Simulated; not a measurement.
# Single-point calculation of WH2SO3

- system: WH2SO3, multiplicity 5, SMILES [O]=[W]([OH])([OH])=[S]
- method: UKS CAM-B3LYP-d3bj/def2-mTZVPP

Some settings of this run were made unusual or wrong on purpose. The geometry comes from this level: PBE0-D4/def2-TZVP.

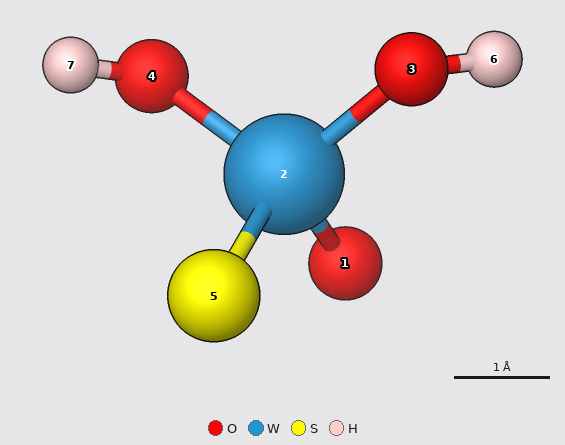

**Figure 1.** The input geometry (ball-and-stick view, seen at a tilt; atoms are numbered from 1 in the order of the input). Sticks mark near contacts. Bond lengths as drawn: H–O 0.96 Å, O–W 1.70 to 1.88 Å and S–W 2.14 Å.

Input
```yaml
crystal:
  periodic: [false, false, false]
  atoms:
    - {symbol: O, position_ang: [-1.205038, -1.425184, 0.516099]}
    - {symbol: W, position_ang: [-0.313773, -0.044914, 0.091900]}
    - {symbol: O, position_ang: [1.138481, 0.146647, 1.262845]}
    - {symbol: O, position_ang: [0.289336, -0.265952, -1.668814]}
    - {symbol: S, position_ang: [-1.559784, 1.684880, 0.230764]}
    - {symbol: H, position_ang: [1.400674, -0.516083, 1.906661]}
    - {symbol: H, position_ang: [0.250113, 0.420607, -2.339455]}
basis:
  gaussian: {orbitals: def2-mTZVPP, point_charges: [{charge: -1.00, position_ang: [5.519, -0.836, -0.128]}]}
magnetization: {spin_polarized: true, initial_magnetization: 4}
hamiltonian: {xc: {name: CAM-B3LYP}, dispersion: d3bj}
```

Run on 4 threads of Arm Neoverse V1, 23 GiB of memory available, shared host.

Launched with:
```bash
dft run in.yaml --threads 4 --pin off --events-out ev --progress --plain --max-ram 10444MiB
```

What the program printed
```
Functional definition: CAM-B3LYP
  name "CAM-B3LYP"
  cite "Yanai, Tew & Handy, Chem. Phys. Lett. 393, 51 (2004) doi:10.1016/j.cplett.2004.06.011"
  cite "Iikura, Tsuneda, Yanai & Hirao, J. Chem. Phys. 115, 3540 (2001) doi:10.1063/1.1383587"
  cite "Becke, Phys. Rev. A 38, 3098 (1988) doi:10.1103/PhysRevA.38.3098"
  cite "Lee, Yang & Parr, Phys. Rev. B 37, 785 (1988) doi:10.1103/PhysRevB.37.785"
  cite "Vosko, Wilk & Nusair, Can. J. Phys. 58, 1200 (1980) doi:10.1139/p80-159"
  parameter alpha = 0.19
  parameter beta = 0.46
  parameter omega = 0.33/bohr
  parameter ac = 0.81
  # Exact exchange under (alpha + beta erf(omega r))/r, Becke's under what is left of 1/r.
  exchange = (1 - alpha - beta)*b88_x + beta*b88_x_sr(omega) + alpha*exact_x + beta*exact_x_lr(omega)
  correlation = (1 - ac)*vwn5_c + ac*lyp_c
1185 factors; their error is unknown
393 factors; integrals over basis functions are off by at most 1.4e-5 eV
mean field evaluation 1: about -18815.5431 eV, gradient 6.6e1 eV
mean field evaluation 2: about -18710.8851 eV, gradient 1.6e2 eV
mean field evaluation 4: about -18830.0620 eV, gradient 1.5e1 eV
mean field evaluation 8: about -18830.9415 eV, gradient 8.2e-1 eV
mean field evaluation 16: about -18831.0346 eV, gradient 6.2e-2 eV
mean field evaluation 32: about -18831.0351 eV, gradient 2.7e-4 eV
mean field -18831.03511458 eV, -692.0277763269 hartree, gradient 3.2e-5 eV, S^2 6.022723; 6 other end points of the search recorded, 0 dependent functions left out
reference -18831.03522851 eV, -692.0277805136 hartree; 30, 26 occupied and 115, 119 virtual orbitals, 1185 factors
Total energy: -18831.20514258 eV, -692.0340247407 hartree
```

What the run reported

```csv
quantity,value
outcome,converged
total energy,−18831.2051 eV
mean-field energy,−18831.0352 eV
dispersion energy,−0.1699 eV
⟨S²⟩,6.023
SCF solution under orbital rotations,stable
wall time,14 s (CPU time 52 s)
peak memory,0.79 GiB
```

Diagnosis

This input holds a deliberate fault: spin. The program still converged; that alone doesn't make its numbers results for the intended system.
